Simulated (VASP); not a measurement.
# Electronic density of states of CaF₂

CaF₂, cubic, space group Fm3̄m (No. 225), a = 5.453 Å. Computed with r²SCAN in VASP (a plane-wave cutoff of 520 eV and 15 × 15 × 15 k-points). The cell was relaxed with r²SCAN. Zero is the top of the valence band.

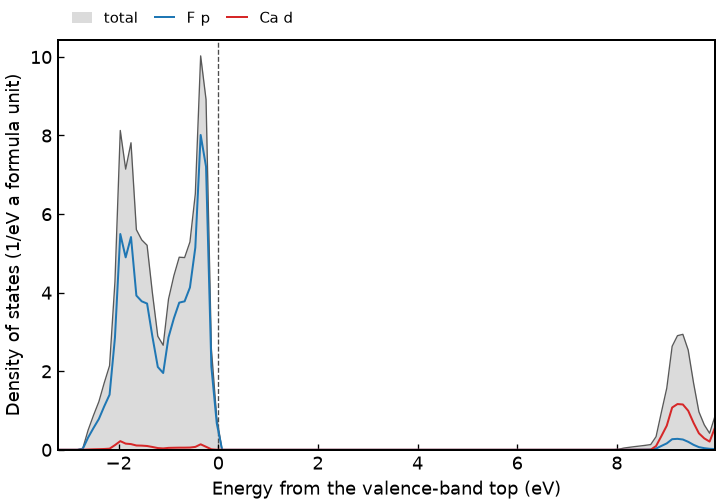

A gap of 7.98 eV parts the filled from the empty states on this mesh. From about −2.7 eV up to zero the filled states follow one another without a break and hold 12 electrons a formula unit; taken together they are mostly F p (about 75 %). The run's other 12 electrons a formula unit lie deeper. Gaps from r²SCAN tend to fall short of measured ones. Shares are parts of the total, and like the curves by orbital they count only what lies inside spheres round the atoms.

The run (VASP, SCF and DOS, r2SCAN, CaF2, 3 atoms, k-mesh 15×15×15, cutoff 520 eV) took 2.4 min on 2 MPI ranks of Intel Xeon 6975P-C (Granite Rapids), shared host.
